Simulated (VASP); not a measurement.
# Electronic density of states of TaSi₂

TaSi₂, hexagonal, space group P6₂22 (No. 180), with a = 4.758 Å and c = 6.568 Å. Computed with PBEsol in VASP (10 × 10 × 6 k-points). The cell was relaxed with PBEsol. Zero is the Fermi level.

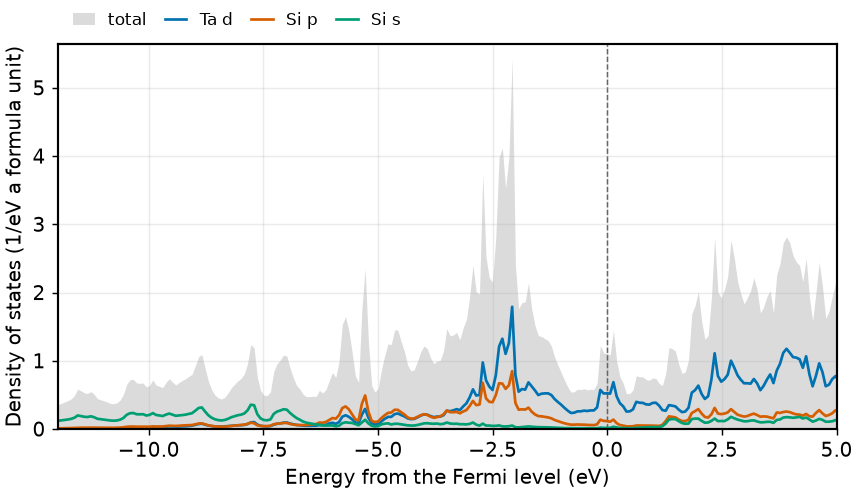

The density of states at the Fermi level is 1.1 per eV and formula unit. By $\gamma = \pi^2 k_B^2 N(E_F)/3$ this means an electronic heat capacity of 2.6 mJ/(mol K²) times the temperature, before electron–phonon coupling raises it. The curves by orbital count only what lies inside spheres round the atoms. The run leaves out spin–orbit coupling, which for Ta splits and shifts bands noticeably.

Run time: 17 s on 8 MPI ranks of Intel Xeon 6975P-C (Granite Rapids), shared host (VASP, SCF and DOS, PBEsol, TaSi2, 9 atoms, k-mesh 10×10×6, cutoff 400 eV).
